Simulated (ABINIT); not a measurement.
# A GW chain in ABINIT: RbCdF3 (Pm-3m), part 2 of 3

How does a plane-wave GW calculation on RbCdF3 (Pm-3m) run from the first input to the gap?

ABINIT 10.8.3; LDA and many-body steps on it, plane waves. Known limits of the many-body steps: not at the basis limit; d shell near the gap, gap tends to lie low; no spin-orbit coupling; coarse k mesh.

So far. Step 2 (Ground state): The gap is indirect, with the least direct gap 1.54 eV higher.

## Step 3: Bands along the symmetry lines

Level of this step: DFT, LDA, plane waves, norm-conserving pseudopotentials (ABINIT).

Levels along a band path, at the cheap level, show where the edges lie and whether the meshes to come will hold them.

Input file run.abi:

```
acell 3*1.0 Angstrom
rprim 
  4.424980730000 0.000000000000 0.000000000000
  0.000000000000 4.424980730000 0.000000000000
  0.000000000000 0.000000000000 4.424980730000
ntypat 3
znucl 37 48 9
natom 5
typat 1 2 3 3 3
xred 
  0.000000000000 0.000000000000 0.000000000000
  0.500000000000 0.500000000000 0.500000000000
  0.000000000000 0.500000000000 0.500000000000
  0.500000000000 0.000000000000 0.500000000000
  0.500000000000 0.500000000000 0.000000000000
pp_dirpath "pseudos"
pseudos "Rb.upf, Cd.upf, F.upf"
ecut 47
iscf -2
irdden 1
kptopt 0
nkpt 50
kpt 
  0.00000000 0.00000000 0.00000000
  0.00000000 0.06250000 0.00000000
  0.00000000 0.12500000 0.00000000
  0.00000000 0.18750000 0.00000000
  0.00000000 0.25000000 0.00000000
  0.00000000 0.31250000 0.00000000
  0.00000000 0.37500000 0.00000000
  0.00000000 0.43750000 0.00000000
  0.00000000 0.50000000 0.00000000
  0.06250000 0.50000000 0.00000000
  0.12500000 0.50000000 0.00000000
  0.18750000 0.50000000 0.00000000
  0.25000000 0.50000000 0.00000000
  0.31250000 0.50000000 0.00000000
  0.37500000 0.50000000 0.00000000
  0.43750000 0.50000000 0.00000000
  0.50000000 0.50000000 0.00000000
  0.43750000 0.43750000 0.00000000
  0.37500000 0.37500000 0.00000000
  0.31250000 0.31250000 0.00000000
  0.25000000 0.25000000 0.00000000
  0.18750000 0.18750000 0.00000000
  0.12500000 0.12500000 0.00000000
  0.06250000 0.06250000 0.00000000
  0.00000000 0.00000000 0.00000000
  0.06250000 0.06250000 0.06250000
  0.12500000 0.12500000 0.12500000
  0.18750000 0.18750000 0.18750000
  0.25000000 0.25000000 0.25000000
  0.31250000 0.31250000 0.31250000
  0.37500000 0.37500000 0.37500000
  0.43750000 0.43750000 0.43750000
  0.50000000 0.50000000 0.50000000
  0.43750000 0.50000000 0.43750000
  0.37500000 0.50000000 0.37500000
  0.31250000 0.50000000 0.31250000
  0.25000000 0.50000000 0.25000000
  0.18750000 0.50000000 0.18750000
  0.12500000 0.50000000 0.12500000
  0.06250000 0.50000000 0.06250000
  0.00000000 0.50000000 0.00000000
  0.50000000 0.50000000 0.50000000
  0.50000000 0.50000000 0.43750000
  0.50000000 0.50000000 0.37500000
  0.50000000 0.50000000 0.31250000
  0.50000000 0.50000000 0.25000000
  0.50000000 0.50000000 0.18750000
  0.50000000 0.50000000 0.12500000
  0.50000000 0.50000000 0.06250000
  0.50000000 0.50000000 0.00000000
istwfk *1
nband 32
nbdbuf 2
tolwfr 1e-08
nstep 40
prtwf 0
prtvol 0
indata_prefix "in"
outdata_prefix "out"
tmpdata_prefix "tmp"
```

Started as:

```console
$ OMP_NUM_THREADS=1 mpirun -n 8 abinit run.abi > log
```

Numbers of over 12 decimals in the logs are rounded to 6 here.

What it wrote:

```text
.Version 10.8.3 of ABINIT. v10.8.2 released Aug 2026.

 Symmetries : space group Pm -3 m (#221); Bravais cP (primitive cubic)
[... echo of the input left out ...]
== DATASET  1 ==================================================================
-   mpi_nproc: 8, omp_nthreads: 1 (-1 if OMP is not activated)

--- !DatasetInfo
iteration_state: {dtset: 1, }
dimensions: {natom: 5, nkpt: 50, mband: 32, nsppol: 1, nspinor: 1, nspden: 1, mpw: 9048, }
cutoff_energies: {ecut:  47.0, pawecutdg:  -1.0, }
electrons: {nelect:   5.00000000E+01, charge:   0.00000000E+00, occopt:   1.00000000E+00, tsmear:   1.00000000E-02, }

 Real(R)+Recip(G) space primitive vectors, cartesian coordinates (Bohr,Bohr^-1):
 R(1)=  8.3620017  0.0000000  0.0000000  G(1)=  0.1195886  0.0000000  0.0000000
 R(2)=  0.0000000  8.3620017  0.0000000  G(2)=  0.0000000  0.1195886  0.0000000
 R(3)=  0.0000000  0.0000000  8.3620017  G(3)=  0.0000000  0.0000000  0.1195886
 Unit cell volume ucvol=  5.8469685E+02 bohr^3
 Angles (23,13,12)=  9.00000000E+01  9.00000000E+01  9.00000000E+01 degrees

 getcut: wavevector=  0.0000  0.0000  0.0000  ngfft=  54  54  54
         ecut(hartree)=     47.000   => boxcut(ratio)=   2.09252

--- Pseudopotential description ------------------------------------------------
- Rb Generated using ONCVPSP code by D. R. Hamann
- 37.00000   9.00000  180309                  znucl, zion, pspdat
12 -1012 2 -1 2226                            pspcod,pspxc,lmax,lloc,mmax
     nproj     2     2     2
  pspatm : epsatm=   34.43095479
         --- l  ekb(1:nproj) -->
             0    9.016699   -0.508289
             1    3.217695   -0.387021
             2    1.152608   -1.054299
 pspatm: atomic psp has been read  and splines computed

- Cd Generated using ONCVPSP code by D. R. Hamann
- 48.00000  20.00000  180309                  znucl, zion, pspdat
12 -1012 2 -1 1336                            pspcod,pspxc,lmax,lloc,mmax
     nproj     2     2     2
  pspatm : epsatm=   23.37058476
         --- l  ekb(1:nproj) -->
[...]
pspatm: atomic psp has been read  and splines computed

- F Generated using ONCVPSP code by D. R. Hamann
-  9.00000   7.00000  201202                  znucl, zion, pspdat
12 -1012 2 -1 824                             pspcod,pspxc,lmax,lloc,mmax
     nproj     2     2     1
  pspatm : epsatm=    4.94580260
         --- l  ekb(1:nproj) -->
[...]
2   -2.364936
 pspatm: atomic psp has been read  and splines computed

--------------------------------------------------------------------------------

================================================================================
 prteigrs : about to open file out_EIG
 Non-SCF case, kpt    1 (  0.00000  0.00000  0.00000), residuals and eigenvalues=
  8.33E-09  1.89E-09  2.81E-09  4.98E-09  8.14E-09  3.76E-09  1.80E-09  7.85E-09
[...]
Non-SCF case, kpt   49 (  0.50000  0.50000  0.06250), residuals and eigenvalues=
[...]
4.2162E-01  4.2162E-01
 Non-SCF case, kpt   50 (  0.50000  0.50000  0.00000), residuals and eigenvalues=
[...]
-4.6497E-02 -4.2586E-02 -4.2586E-02 -3.3608E-02 -3.3608E-02 -2.3249E-02
  2.3156E-02  2.6573E-01  3.5002E-01  3.5002E-01  3.5102E-01  4.1889E-01
  4.1889E-01  4.3183E-01

--- !ResultsGS
iteration_state: {dtset: 1, }
comment   : Summary of ground state results
lattice_vectors:
- [  8.3620017,   0.0000000,   0.0000000, ]
- [  0.0000000,   8.3620017,   0.0000000, ]
- [  0.0000000,   0.0000000,   8.3620017, ]
lattice_lengths: [   8.36200,    8.36200,    8.36200, ]
lattice_angles: [ 90.000,  90.000,  90.000, ] # degrees, (23, 13, 12)
lattice_volume:   5.8469685E+02
convergence: {deltae:  0.000E+00, res2:  0.000E+00, residm:  9.993E-09, diffor:  0.000E+00, }
etotal    :  -2.76313028E+02
entropy   :   0.00000000E+00
fermie    :   2.32120446E-02
cartesian_stress_tensor: null
pressure_GPa: null
xred      :
- [  0.0000E+00,   0.0000E+00,   0.0000E+00, Rb]
- [  5.0000E-01,   5.0000E-01,   5.0000E-01, Cd]
- [  0.0000E+00,   5.0000E-01,   5.0000E-01,  F]
- [  5.0000E-01,   0.0000E+00,   5.0000E-01,  F]
- [  5.0000E-01,   5.0000E-01,   0.0000E+00,  F]
cartesian_forces: null
force_length_stats: {min: null, max: null, mean: null, }

 Integrated electronic density in atomic spheres:
 ------------------------------------------------
 Atom  Sphere_radius  Integrated_density
[...]
================================================================================

 ----iterations are completed or convergence reached----

 Mean square residual over all n,k,spin=   54.666E-10; max=  99.927E-10
 reduced coordinates (array xred) for    5 atoms
[...]
0.500000000000      0.000000000000      0.500000000000
       0.500000000000      0.500000000000      0.000000000000

 cartesian coordinates (angstrom) at end:
    1      0.000000     0.000000     0.000000
    2      2.212490     2.212490     2.212490
    3      0.000000     2.212490     2.212490
    4      2.212490     0.000000     2.212490
    5      2.212490     2.212490     0.000000
 length scales=  1.889726125908  1.889726125908  1.889726125908 bohr
              =  1.000000000000  1.000000000000  1.000000000000 angstroms
 prteigrs : about to open file out_EIG
 Eigenvalues (hartree) for nkpt=  50  k points:
 kpt#   1, nband= 32, wtk=  1.00000, kpt=  0.0000  0.0000  0.0000 (reduced coord)
[...]
kpt#   2, nband= 32, wtk=  1.00000, kpt=  0.0000  0.0625  0.0000 (reduced coord)
[...]
kpt#   3, nband= 32, wtk=  1.00000, kpt=  0.0000  0.1250  0.0000 (reduced coord)
[...]
kpt#  49, nband= 32, wtk=  1.00000, kpt=  0.5000  0.5000  0.0625 (reduced coord)
[...]
kpt#  50, nband= 32, wtk=  1.00000, kpt=  0.5000  0.5000  0.0000 (reduced coord)
[...]
-0.08702   -0.08683   -0.04650   -0.04259   -0.04259   -0.03361   -0.03361   -0.02325
   0.02316    0.26573    0.35002    0.35002    0.35102    0.41889    0.41889    0.43183

== END DATASET(S) ==============================================================
================================================================================

 -outvars: echo values of variables after computation  --------
            nband          32
             nkpt          50
          spgroup         221
 [... the other variables as echoed above ...]

 Calculation completed.
```

It took 85 s on 8 MPI ranks of Arm Neoverse V1, shared host; peak memory 0.8 GiB; 11 min of CPU time.

This step gave:

```yaml
gap: 2.920 eV
k_of_the_valence_top: 0.5, 0.5, 0.5
k_of_the_conduction_bottom: 0, 0, 0
least_direct_gap: 4.460 eV
```

The gap is 2.920 eV, as in the run before at this level.

Electronic bands along the path, in eV, zero at the top of the highest filled band:

```
    point  band 22  band 23  band 24  band 25  band 26  band 27  band 28  band 29
        Γ    -1.67    -1.54    -1.54    -1.54     2.92     7.97     7.97     8.71
        X    -1.69    -1.69    -1.44    -1.44     5.48     6.95     8.80    10.00
        M    -1.55    -1.55    -1.26     0.00     6.60     8.89     8.89     8.92
        Γ    -1.67    -1.54    -1.54    -1.54     2.92     7.97     7.97     8.71
        R    -1.25    -1.25     0.00     0.00     7.41     7.41     7.41     8.42
        X    -1.69    -1.69    -1.44    -1.44     5.48     6.95     8.80    10.00
jump to R    -1.25    -1.25     0.00     0.00     7.41     7.41     7.41     8.42
        M    -1.55    -1.55    -1.26     0.00     6.60     8.89     8.89     8.92
```

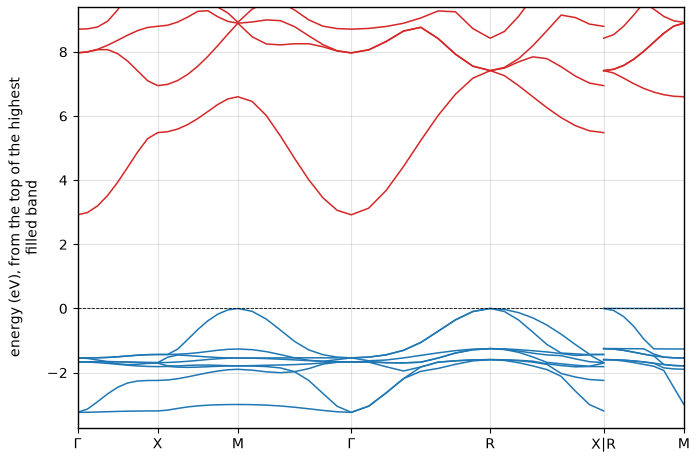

Electronic bands along the path; lines of filled and empty bands in two colours.

## Step 4: Empty states on the mesh, 2×2×2 mesh, 90 bands

The sums over transitions need many empty states on a uniform mesh; this step solves for them.

Input file run.abi:

```
acell 3*1.0 Angstrom
rprim 
  4.424980730000 0.000000000000 0.000000000000
  0.000000000000 4.424980730000 0.000000000000
  0.000000000000 0.000000000000 4.424980730000
ntypat 3
znucl 37 48 9
natom 5
typat 1 2 3 3 3
xred 
  0.000000000000 0.000000000000 0.000000000000
  0.500000000000 0.500000000000 0.500000000000
  0.000000000000 0.500000000000 0.500000000000
  0.500000000000 0.000000000000 0.500000000000
  0.500000000000 0.500000000000 0.000000000000
pp_dirpath "pseudos"
pseudos "Rb.upf, Cd.upf, F.upf"
ecut 47
ngkpt 2 2 2
nshiftk 1
shiftk 0 0 0
kptopt 1
chksymbreak 0
iscf -2
irdden 1
istwfk *1
nband 90
nbdbuf 8
tolwfr 1e-09
nstep 60
prtvol 0
indata_prefix "in"
outdata_prefix "out"
tmpdata_prefix "tmp"
```

What it wrote:

```text
.Version 10.8.3 of ABINIT. v10.8.2 released Aug 2026.

 Symmetries : space group Pm -3 m (#221); Bravais cP (primitive cubic)
[... echo of the input left out ...]
== DATASET  1 ==================================================================
-   mpi_nproc: 8, omp_nthreads: 1 (-1 if OMP is not activated)
-    --> not optimal distribution: autoparal keyword recommended in input file <--

--- !DatasetInfo
iteration_state: {dtset: 1, }
dimensions: {natom: 5, nkpt: 4, mband: 90, nsppol: 1, nspinor: 1, nspden: 1, mpw: 9045, }
cutoff_energies: {ecut:  47.0, pawecutdg:  -1.0, }
electrons: {nelect:   5.00000000E+01, charge:   0.00000000E+00, occopt:   1.00000000E+00, tsmear:   1.00000000E-02, }

 Real(R)+Recip(G) space primitive vectors, cartesian coordinates (Bohr,Bohr^-1):
 R(1)=  8.3620017  0.0000000  0.0000000  G(1)=  0.1195886  0.0000000  0.0000000
 R(2)=  0.0000000  8.3620017  0.0000000  G(2)=  0.0000000  0.1195886  0.0000000
 R(3)=  0.0000000  0.0000000  8.3620017  G(3)=  0.0000000  0.0000000  0.1195886
 Unit cell volume ucvol=  5.8469685E+02 bohr^3
 Angles (23,13,12)=  9.00000000E+01  9.00000000E+01  9.00000000E+01 degrees

 getcut: wavevector=  0.0000  0.0000  0.0000  ngfft=  54  54  54
         ecut(hartree)=     47.000   => boxcut(ratio)=   2.09252

--- Pseudopotential description ------------------------------------------------
- Rb Generated using ONCVPSP code by D. R. Hamann
- 37.00000   9.00000  180309                  znucl, zion, pspdat
12 -1012 2 -1 2226                            pspcod,pspxc,lmax,lloc,mmax
     nproj     2     2     2
  pspatm : epsatm=   34.43095479
         --- l  ekb(1:nproj) -->
             0    9.016699   -0.508289
             1    3.217695   -0.387021
             2    1.152608   -1.054299
 pspatm: atomic psp has been read  and splines computed

- Cd Generated using ONCVPSP code by D. R. Hamann
- 48.00000  20.00000  180309                  znucl, zion, pspdat
12 -1012 2 -1 1336                            pspcod,pspxc,lmax,lloc,mmax
     nproj     2     2     2
  pspatm : epsatm=   23.37058476
         --- l  ekb(1:nproj) -->
[...]
pspatm: atomic psp has been read  and splines computed

- F Generated using ONCVPSP code by D. R. Hamann
-  9.00000   7.00000  201202                  znucl, zion, pspdat
12 -1012 2 -1 824                             pspcod,pspxc,lmax,lloc,mmax
     nproj     2     2     1
  pspatm : epsatm=    4.94580260
         --- l  ekb(1:nproj) -->
[...]
2   -2.364936
 pspatm: atomic psp has been read  and splines computed

--------------------------------------------------------------------------------

================================================================================
 prteigrs : about to open file out_EIG
 Non-SCF case, kpt    1 (  0.00000  0.00000  0.00000), residuals and eigenvalues=
  4.15E-10  3.07E-10  8.29E-10  9.52E-10  5.76E-10  5.58E-10  4.56E-10  8.17E-10
  3.58E-10  5.04E-10  4.95E-10  4.13E-10  3.43E-10  7.61E-10  3.24E-10  6.62E-10
  7.11E-10  4.13E-10  6.74E-10  2.47E-10  1.91E-10  5.30E-10  1.71E-10  2.91E-10
[...]
6.89E-05  2.34E-05
 -3.6053E+00 -2.1791E+00 -2.1791E+00 -2.1791E+00 -8.4611E-01 -7.2335E-01
 -7.1303E-01 -7.1303E-01 -2.6149E-01 -2.6149E-01 -2.6149E-01 -1.5999E-01
 -1.5999E-01 -1.5999E-01 -1.4431E-01 -1.4431E-01 -9.5823E-02 -9.5823E-02
[...]
1.5141E+00  1.5141E+00  1.5141E+00  1.5364E+00  1.5364E+00  1.5364E+00
  1.5525E+00  1.5525E+00  1.5525E+00  1.6114E+00  1.6114E+00  1.6114E+00
 prteigrs : prtvol=0 or 1, do not print more k-points.

--- !ResultsGS
iteration_state: {dtset: 1, }
comment   : Summary of ground state results
lattice_vectors:
- [  8.3620017,   0.0000000,   0.0000000, ]
- [  0.0000000,   8.3620017,   0.0000000, ]
- [  0.0000000,   0.0000000,   8.3620017, ]
lattice_lengths: [   8.36200,    8.36200,    8.36200, ]
lattice_angles: [ 90.000,  90.000,  90.000, ] # degrees, (23, 13, 12)
lattice_volume:   5.8469685E+02
convergence: {deltae:  0.000E+00, res2:  0.000E+00, residm:  9.981E-10, diffor:  0.000E+00, }
etotal    :  -2.76313028E+02
entropy   :   0.00000000E+00
fermie    :   2.32120446E-02
cartesian_stress_tensor: null
pressure_GPa: null
xred      :
- [  0.0000E+00,   0.0000E+00,   0.0000E+00, Rb]
- [  5.0000E-01,   5.0000E-01,   5.0000E-01, Cd]
- [  0.0000E+00,   5.0000E-01,   5.0000E-01,  F]
- [  5.0000E-01,   0.0000E+00,   5.0000E-01,  F]
- [  5.0000E-01,   5.0000E-01,   0.0000E+00,  F]
cartesian_forces: null
force_length_stats: {min: null, max: null, mean: null, }

 Integrated electronic density in atomic spheres:
 ------------------------------------------------
 Atom  Sphere_radius  Integrated_density
[...]
================================================================================

 ----iterations are completed or convergence reached----

 Mean square residual over all n,k,spin=   49.339E-11; max=  99.813E-11
 reduced coordinates (array xred) for    5 atoms
[...]
0.500000000000      0.000000000000      0.500000000000
       0.500000000000      0.500000000000      0.000000000000

 cartesian coordinates (angstrom) at end:
    1      0.000000     0.000000     0.000000
    2      2.212490     2.212490     2.212490
    3      0.000000     2.212490     2.212490
    4      2.212490     0.000000     2.212490
    5      2.212490     2.212490     0.000000
 length scales=  1.889726125908  1.889726125908  1.889726125908 bohr
              =  1.000000000000  1.000000000000  1.000000000000 angstroms
 prteigrs : about to open file out_EIG
 Eigenvalues (hartree) for nkpt=   4  k points:
 kpt#   1, nband= 90, wtk=  0.12500, kpt=  0.0000  0.0000  0.0000 (reduced coord)
[...]
1.37455    1.43107    1.43107    1.47139    1.47139    1.47139    1.51408    1.51408
   1.51408    1.53636    1.53636    1.53636    1.55245    1.55245    1.55245    1.61140
   1.61142    1.61142
 prteigrs : prtvol=0 or 1, do not print more k-points.

== END DATASET(S) ==============================================================
================================================================================

 -outvars: echo values of variables after computation  --------
            nband          90
             nkpt           4
          spgroup         221
 [... the other variables as echoed above ...]

 Calculation completed.
```

The job ended after 39 s (8 MPI ranks; peak memory 0.63 GiB; 5.2 min of CPU time).

Numbers from this step:

```
gap                                                           : 2.920 eV
k of the valence top                                          : 0.5, 0.5, 0.5
k of the conduction bottom                                    : 0, 0, 0
least direct gap                                              : 4.460 eV
k points computed                                             : 4
lowest point of the top converged band, above the valence top : 40.76 eV
```

On this mesh the gap is 2.920 eV.

## Step 5: Screening, 2×2×2 mesh, 82 bands, screening to 106.1 eV

The RPA dielectric matrix is built and inverted for each q.

This step: RPA screening on LDA, plane waves, norm-conserving pseudopotentials.

run.abi: that of step 4 with these lines changed.

```diff
@@ -23,10 +23,11 @@
 chksymbreak 0
-iscf -2
-irdden 1
 istwfk *1
-nband 90
-nbdbuf 8
-tolwfr 1e-09
-nstep 60
-prtvol 0
+occopt 1
+irdwfk 1
+optdriver 3
+nband 82
+ecuteps 3.9
+inclvkb 2
+awtr 1
+symchi 1
 indata_prefix "in"
```

What it wrote:

```text
.Version 10.8.3 of ABINIT. v10.8.2 released Aug 2026.

 Symmetries : space group Pm -3 m (#221); Bravais cP (primitive cubic)
[... echo of the input left out ...]
== DATASET  1 ==================================================================
-   mpi_nproc: 8, omp_nthreads: 1 (-1 if OMP is not activated)

--- !DatasetInfo
iteration_state: {dtset: 1, }
dimensions: {natom: 5, nkpt: 4, mband: 82, nsppol: 1, nspinor: 1, nspden: 1, mpw: 9045, }
cutoff_energies: {ecut:  47.0, pawecutdg:  -1.0, }
electrons: {nelect:   5.00000000E+01, charge:   0.00000000E+00, occopt:   1.00000000E+00, tsmear:   1.00000000E-02, }

 SCREENING: Calculation of the susceptibility and dielectric matrices

 Based on a program developped by R.W. Godby, V. Olevano, G. Onida, and L. Reining.
 Incorporated in ABINIT by V. Olevano, G.-M. Rignanese, and M. Torrent.
.Using double precision arithmetic ; gwpc =  8

[... cell and pseudopotentials left out ...]
--------------------------------------------------------------------------------

 ==== K-mesh for the wavefunctions ====
 Number of points in the irreducible wedge :     4
[... list of points left out ...]
 Together with 48 symmetry operations and time-reversal symmetry
 yields     8 points in the full Brillouin Zone.

 ==== Q-mesh for the screening function ====
 Number of points in the irreducible wedge :     4
[... list of points left out ...]
 Together with 48 symmetry operations and time-reversal symmetry
 yields     8 points in the full Brillouin Zone.

 setmesh: FFT mesh size selected  =    36x   36x   36
          total number of points  =        46656

 vcoul_init : cutoff-mode = AUXILIARY_FUNCTION
 q-points for optical limit:   1
     1)      0.000010    0.000020    0.000030

- screening: taking advantage of time-reversal symmetry
- Maximum band index for partially occupied states nbvw = 25
- Remaining bands to be divided among processors   nbcw = 57
- Number of bands treated by each node ~7

 Number of electrons calculated from density =   50.0000; Expected =   50.0000
 average of density, n =  0.085514
 r_s =    1.4081
 omega_plasma =   28.2082 [eV]

 calculating chi0 at frequencies [eV] :
  1    0.000000E+00    0.000000E+00
  2    0.000000E+00    2.820819E+01

--------------------------------------------------------------------------------
  q-point number  1        q = ( 0.000000, 0.000000, 0.000000) [r.l.u.]
--------------------------------------------------------------------------------
[... chi0 elements left out ...]
 For q-point:  0.000010 0.000020 0.000030
  dielectric constant =   2.4187
  dielectric constant without local fields =   2.5735

  Average fulfillment of the sum rule on Im[epsilon] for q-point    1 :     35.38  [%]
[... wings left out ...]
  q-point number  2        q = ( 0.500000, 0.000000, 0.000000) [r.l.u.]
--------------------------------------------------------------------------------
[... chi0 elements left out ...]
  Average fulfillment of the sum rule on Im[epsilon] for q-point    2 :     42.97  [%]

 [... 2 further q-points ...]
```

Run time: 12 s. Hardware: 8 MPI ranks; peak memory 1.8 GiB.

This step gave:

```
ε∞ with local fields, on this mesh, along the program's q direction : 2.419
the same without local fields                                       : 2.574
plasma frequency                                                    : 28.21 eV
plane waves in the screening matrix                                 : 203
```

Local fields lower ε∞ by 6 %. On a Γ-centred mesh this coarse the value itself is usually too large, while a short band sum pulls it down.

(Continued in part 3 of 3.)

[Paths, hosts, dates, memory and timing lines, banners, echoed tables and standing remarks are left out of the program output.]

[Logs are printed without paths, hosts, clocks, repeated set-up lines and the standing remarks that a program may print on its own settings, such as how far it seeks lower states.]

[Runs of the session that timed out or met a known fault of the program may be left out.]

[Hosts, paths, dates, database ids (printed as entryN), source tags and the programs' standing remarks are cut or masked in the printed files.]

[G0W0 gaps are taken among the corrected bands and points alone; a level outside them can change the order at an edge.]

[Where the unnamed code stands beside ABINIT at settings called matched, ABINIT's density can come from a denser mesh and the files from another edition; pairs whose starting gaps differed by over 0.03 eV were left out, so agreement reads better than it is.]
